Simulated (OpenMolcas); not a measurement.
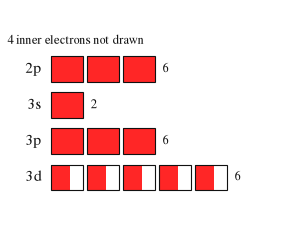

The outer shells of the leading configuration of the lowest level: a box for each of the 2l + 1 orbitals, shaded by the share of the shell that is filled, with the electron count at the right.

Multiconfigurational calculation: Co³⁺ (part 1 of 2)

- system: Co³⁺, among 6 point charges of −0.75 e at 1.92 Å, tetragonal octahedron (D4h), axial distortion 1.08, whose field is part of the energies.
- method: state-averaged CASSCF, active space 6 electrons in the shell 3d, basis ANO-RCC-VDZP, DKH2 scalar Hamiltonian, spin-orbit coupling by RASSI with atomic mean-field integrals (OpenMolcas)

## Input
```
&GATEWAY
Coord
1

Co 0.0 0.0 0.0
Basis=ANO-RCC-VDZP
Group=XYZ
NoMove
AngMom=0.0 0.0 0.0
AMFI
XField
3 Angstrom 0
1.920000 0.000000 0.000000 -0.750000
0.000000 1.920000 0.000000 -0.750000
0.000000 0.000000 2.073600 -0.750000
&SEWARD
&RASSCF
FileOrb=start.orb
Symmetry=1
Spin=5
nActEl=6 0 0
Inactive=3 6
Ras2=5 0
CIRoot=5 5 1
SDav=5
CIMx=300
Iter=120 100
PrWF=0.3
OrbListing=Nothing
MaxOrb=0
>>> COPY $Project.JobIph JOB001
&RASSCF
FileOrb=start.orb
Symmetry=1
Spin=3
nActEl=6 0 0
Inactive=3 6
Ras2=5 0
CIRoot=45 45 1
SDav=45
CIMx=300
Iter=120 100
PrWF=0.3
OrbListing=Nothing
MaxOrb=0
>>> COPY $Project.JobIph JOB002
&RASSCF
FileOrb=start.orb
Symmetry=1
Spin=1
nActEl=6 0 0
Inactive=3 6
Ras2=5 0
CIRoot=50 50 1
SDav=50
CIMx=300
Iter=120 100
PrWF=0.3
OrbListing=Nothing
MaxOrb=0
>>> COPY $Project.JobIph JOB003
&RASSI
NrOfJobIphs=3 5 45 50
1 2 3 4 5
1 2 3 4 5 6 7 8 9 10 11 12 13 14 15 16 17 18 19 20 21 22 23 24 25 26 27
28 29 30 31 32 33 34 35 36 37 38 39 40 41 42 43 44 45
1 2 3 4 5 6 7 8 9 10 11 12 13 14 15 16 17 18 19 20 21 22 23 24 25 26 27
28 29 30 31 32 33 34 35 36 37 38 39 40 41 42 43 44 45 46 47 48 49 50
IphNames
JOB001
JOB002
JOB003
EJob
SpinOrbit
DIPRint=1.0
SOCoupling=1000.0
Subsets=2
Property=9
'ANGMOM' 1 'ANGMOM' 2 'ANGMOM' 3 'MLTPL  1' 1 'MLTPL  1' 2 'MLTPL  1' 3
'AMFI' 1 'AMFI' 2 'AMFI' 3
SOProperty=3
'ANGMOM' 1 'ANGMOM' 2 'ANGMOM' 3
```

The file start.orb holds starting orbitals from an earlier step. A driver script formed the levels outside the program, from RASSI's spin-orbit matrix and the active-space energies, averaged over the components of each term or state.

Hardware: 1 thread of Intel Xeon (Sapphire Rapids), 64 GiB of memory available, shared host.

Launched with:
```bash
OMP_NUM_THREADS=1 MOLCAS_MEM=1689 MOLCAS_PROJECT=a pymolcas a.inp > a.log  # once for each step of the input, in one work folder
```

## Log (extracts)
```
--- SEWARD ---
Basis set label: CO.ANO-RCC...5S4P2D1F.

      Electronic valence basis set:
      ------------------
      Associated Effective Charge  27.000000 au
      Associated Actual Charge     27.000000 au
      Nuclear Model: Point charge

      Shell  nPrim  nBasis  Cartesian Spherical Contaminant
         s      21       5        X
         p      15       4        X
         d      10       2                 X
         f       6       1                 X
                  Relativistic Douglas-Kroll-Hess integrals:
                    - DKH order of Hamiltonian: 2
                    - DKH order of Properties : 0
                  Atomic mean-field integrals
--- RASSCF ---
Wave function specifications:
      -----------------------------

      Number of closed shell electrons          18
      Number of electrons in active shells       6
      Max number of holes in RAS1 space          0
      Max nr of electrons in RAS3 space          0
      Number of inactive orbitals                9
      Number of active orbitals                  5
      Number of secondary orbitals              20
      Spin quantum number                      2.0
      State symmetry                             1
Orbital specifications:
      -----------------------

      Symmetry species                           1   2
                                                ag  au
      Frozen orbitals                            0   0
      Inactive orbitals                          3   6
      Active orbitals                            5   0
      RAS1 orbitals                              0   0
      RAS2 orbitals                              5   0
      RAS3 orbitals                              0   0
      Secondary orbitals                         7  13
      Deleted orbitals                           0   0
      Number of basis functions                 15  19
      Number of CSFs                             5
      Number of root(s) required                 5
      Iter CI   SX   CI       RASSCF       Energy    max ROT     max BLB   max BLB  Level Ln srch  Step   QN
          iter iter root      energy       change     param      element    value   shift minimum  type update
 Nr of preliminary CI iterations:   1
      Total energies have been shifted. Add                -1000.00 au
        1   1    6    0  -393.13782661    0.00E+00  -1.72E-01*   8  15 1  4.94E-01*  0.00   0.00    SX    NO
        2   1    5    0  -393.41796046   -2.80E-01*  7.26E-02    6  12 2  3.53E-01*  0.00   0.00    SX    NO
        3   1    5    0  -393.44917179   -3.12E-02* -5.56E-02    4  10 2 -1.64E-01*  0.00   0.00    SX    NO
        4   1    5    0  -393.46334575   -1.42E-02* -3.74E-02    6  12 2  1.23E-01*  0.00   0.00    SX    NO
        5   1    5    0  -393.46860501   -5.26E-03*  1.46E-02    4  10 2 -8.38E-02*  0.00   0.58    LS   YES
        6   1    4    0  -393.47437253   -5.77E-03* -1.42E-03    7  14 1  4.41E-03*  0.00   1.07    QN   YES
        7   1    4    0  -393.47440344   -3.09E-05* -4.08E-05    6  12 2  5.20E-04*  0.00   1.00    QN   YES
        8   1    3    0  -393.47440354   -1.07E-07*  5.64E-06    6  12 2  6.41E-05   0.00   1.15    QN   YES
        9   1    2    0  -393.47440354   -1.76E-09  -5.31E-07    6  10 1  4.59E-07   0.00   1.00    QN   YES
      Convergence after  9 iterations
       10   1    2    0  -393.47440354    2.05E-12  -5.31E-07    6  10 1 -1.79E-07   0.00   1.00    QN   YES
      Natural orbitals and occupation numbers for root  1
      sym 1:   1.000000   1.000000   1.000000   2.000000   1.000000
      Natural orbitals and occupation numbers for root  2
      sym 1:   1.000000   2.000000   1.000000   1.000000   1.000000
      Natural orbitals and occupation numbers for root  3
      sym 1:   2.000000   1.000000   1.000000   1.000000   1.000000
::    RASSCF root number  1 Total energy:  -1393.47814469
::    RASSCF root number  2 Total energy:  -1393.47814469
::    RASSCF root number  3 Total energy:  -1393.47539566
::    RASSCF root number  4 Total energy:  -1393.47274307
::    RASSCF root number  5 Total energy:  -1393.46758961
--- RASSCF ---
Wave function specifications:
      -----------------------------

      Number of closed shell electrons          18
      Number of electrons in active shells       6
      Max number of holes in RAS1 space          0
      Max nr of electrons in RAS3 space          0
      Number of inactive orbitals                9
      Number of active orbitals                  5
      Number of secondary orbitals              20
      Spin quantum number                      1.0
      State symmetry                             1
Orbital specifications:
      -----------------------

      Symmetry species                           1   2
                                                ag  au
      Frozen orbitals                            0   0
      Inactive orbitals                          3   6
      Active orbitals                            5   0
      RAS1 orbitals                              0   0
      RAS2 orbitals                              5   0
      RAS3 orbitals                              0   0
      Secondary orbitals                         7  13
      Deleted orbitals                           0   0
      Number of basis functions                 15  19
      Number of CSFs                            45
      Number of root(s) required                45
      Iter CI   SX   CI       RASSCF       Energy    max ROT     max BLB   max BLB  Level Ln srch  Step   QN
          iter iter root      energy       change     param      element    value   shift minimum  type update
 Nr of preliminary CI iterations:   1
      Total energies have been shifted. Add                -1000.00 au
        1   1    4    0  -393.29514898    0.00E+00  -1.02E-02    8  15 1 -2.16E-02*  0.00   0.00    SX    NO
        2   1    4    0  -393.29568724   -5.38E-04*  5.10E-03    5  10 2 -2.10E-02*  0.00   0.00    SX    NO
        3   1    4    0  -393.29581561   -1.28E-04*  3.97E-03    5  10 2  1.24E-02*  0.00   0.00    SX    NO
        4   1    4    0  -393.29587811   -6.25E-05*  2.83E-03    5  10 2 -9.31E-03*  0.00   0.00    SX    NO
        5   1    4    0  -393.29591113   -3.30E-05* -1.18E-03    5  10 2  6.67E-03*  0.00   0.58    LS   YES
        6   1    3    0  -393.29594682   -3.57E-05*  9.08E-06    8  15 1 -2.97E-05   0.00   1.01    QN   YES
        7   1    2    0  -393.29594683   -1.49E-09   3.95E-07    4  12 2 -3.10E-06   0.00   1.03    QN   YES
      Convergence after  7 iterations
        8   1    2    0  -393.29594683   -2.50E-12   3.95E-07    4  12 2 -3.99E-07   0.00   1.03    QN   YES
      Natural orbitals and occupation numbers for root  1
      sym 1:   0.594120   1.465661   1.604240   1.007051   1.328927
      Natural orbitals and occupation numbers for root  2
      sym 1:   1.604240   1.465661   1.007051   0.594120   1.328927
      Natural orbitals and occupation numbers for root  3
      sym 1:   0.650055   1.360810   1.506820   0.975496   1.506820
::    RASSCF root number  1 Total energy:  -1393.36279855
::    RASSCF root number  2 Total energy:  -1393.36279855
::    RASSCF root number  3 Total energy:  -1393.36172689
::    RASSCF root number  4 Total energy:  -1393.36026436
::    RASSCF root number  5 Total energy:  -1393.36026436
::    RASSCF root number  6 Total energy:  -1393.36024504
::    RASSCF root number  7 Total energy:  -1393.35696560
::    RASSCF root number  8 Total energy:  -1393.35633663
::    RASSCF root number  9 Total energy:  -1393.35633663
::    RASSCF root number 10 Total energy:  -1393.35626969
::    RASSCF root number 11 Total energy:  -1393.35563818
::    RASSCF root number 12 Total energy:  -1393.34661429
::    RASSCF root number 13 Total energy:  -1393.34661429
::    RASSCF root number 14 Total energy:  -1393.34544721
::    RASSCF root number 15 Total energy:  -1393.34100809
::    RASSCF root number 16 Total energy:  -1393.34021500
::    RASSCF root number 17 Total energy:  -1393.34021500
::    RASSCF root number 18 Total energy:  -1393.33956380
::    RASSCF root number 19 Total energy:  -1393.33894912
::    RASSCF root number 20 Total energy:  -1393.33894912
::    RASSCF root number 21 Total energy:  -1393.33877691
::    RASSCF root number 22 Total energy:  -1393.33052107
::    RASSCF root number 23 Total energy:  -1393.33032767
::    RASSCF root number 24 Total energy:  -1393.33032767
::    RASSCF root number 25 Total energy:  -1393.32721198
::    RASSCF root number 26 Total energy:  -1393.32650156
::    RASSCF root number 27 Total energy:  -1393.32464706
::    RASSCF root number 28 Total energy:  -1393.32464706
::    RASSCF root number 29 Total energy:  -1393.32453298
::    RASSCF root number 30 Total energy:  -1393.32387437
--- RASSCF ---
Wave function specifications:
      -----------------------------

      Number of closed shell electrons          18
      Number of electrons in active shells       6
      Max number of holes in RAS1 space          0
      Max nr of electrons in RAS3 space          0
      Number of inactive orbitals                9
      Number of active orbitals                  5
      Number of secondary orbitals              20
      Spin quantum number                      0.0
      State symmetry                             1
Orbital specifications:
      -----------------------

      Symmetry species                           1   2
                                                ag  au
      Frozen orbitals                            0   0
      Inactive orbitals                          3   6
      Active orbitals                            5   0
      RAS1 orbitals                              0   0
      RAS2 orbitals                              5   0
      RAS3 orbitals                              0   0
      Secondary orbitals                         7  13
      Deleted orbitals                           0   0
      Number of basis functions                 15  19
      Number of CSFs                            50
      Number of root(s) required                50
      Iter CI   SX   CI       RASSCF       Energy    max ROT     max BLB   max BLB  Level Ln srch  Step   QN
          iter iter root      energy       change     param      element    value   shift minimum  type update
 Nr of preliminary CI iterations:   1
      Total energies have been shifted. Add                -1000.00 au
        1   1    4    0  -393.20711682    0.00E+00  -4.19E-03    4  11 1 -8.62E-03*  0.00   0.00    SX    NO
        2   1    4    0  -393.20725064   -1.34E-04*  2.15E-03    4  12 2 -1.05E-02*  0.00   0.00    SX    NO
        3   1    4    0  -393.20728240   -3.18E-05*  1.68E-03    4  12 2  6.20E-03*  0.00   0.00    SX    NO
        4   1    4    0  -393.20729812   -1.57E-05*  1.20E-03    4  12 2 -4.69E-03*  0.00   0.00    SX    NO
        5   1    4    0  -393.20730641   -8.29E-06*  5.03E-04    4  12 2  3.37E-03*  0.00   0.58    LS   YES
        6   1    3    0  -393.20731552   -9.11E-06*  2.77E-06    4  11 1 -7.87E-06   0.00   1.00    QN   YES
        7   1    2    0  -393.20731552   -2.09E-10   2.31E-07    4  12 2 -1.99E-06   0.00   1.10    QN   YES
      Convergence after  7 iterations
        8   1    2    0  -393.20731552   -4.55E-13   2.31E-07    4  12 2 -8.19E-08   0.00   1.10    QN   YES
      Natural orbitals and occupation numbers for root  1
      sym 1:   1.782500   1.770848   0.342295   1.782500   0.321856
      Natural orbitals and occupation numbers for root  2
      sym 1:   1.794484   1.121017   1.735242   0.941959   0.407298
      Natural orbitals and occupation numbers for root  3
      sym 1:   1.735242   1.121017   0.407298   1.794484   0.941959
::    RASSCF root number  1 Total energy:  -1393.30823887
::    RASSCF root number  2 Total energy:  -1393.30577834
::    RASSCF root number  3 Total energy:  -1393.30577834
::    RASSCF root number  4 Total energy:  -1393.30522434
::    RASSCF root number  5 Total energy:  -1393.30292338
::    RASSCF root number  6 Total energy:  -1393.30292338
::    RASSCF root number  7 Total energy:  -1393.30226787
::    RASSCF root number  8 Total energy:  -1393.29999503
::    RASSCF root number  9 Total energy:  -1393.29919411
::    RASSCF root number 10 Total energy:  -1393.29715349
::    RASSCF root number 11 Total energy:  -1393.29590920
::    RASSCF root number 12 Total energy:  -1393.29590920
::    RASSCF root number 13 Total energy:  -1393.29583750
::    RASSCF root number 14 Total energy:  -1393.29365715
::    RASSCF root number 15 Total energy:  -1393.29211107
::    RASSCF root number 16 Total energy:  -1393.29211107
::    RASSCF root number 17 Total energy:  -1393.29066307
::    RASSCF root number 18 Total energy:  -1393.29028010
::    RASSCF root number 19 Total energy:  -1393.28977230
::    RASSCF root number 20 Total energy:  -1393.28580761
::    RASSCF root number 21 Total energy:  -1393.28559086
::    RASSCF root number 22 Total energy:  -1393.28559086
::    RASSCF root number 23 Total energy:  -1393.25975101
::    RASSCF root number 24 Total energy:  -1393.24958871
::    RASSCF root number 25 Total energy:  -1393.24668075
::    RASSCF root number 26 Total energy:  -1393.24668075
::    RASSCF root number 27 Total energy:  -1393.24232800
::    RASSCF root number 28 Total energy:  -1393.23999645
::    RASSCF root number 29 Total energy:  -1393.21095238
::    RASSCF root number 30 Total energy:  -1393.21095238
```

(Continued in part 2.) Outcome of the run: converged.

Cost: the OpenMolcas run behind this needed 34 s of wall time on one thread of Intel Xeon Platinum 8488C (Sapphire Rapids). The machine was shared, so the time is rough.
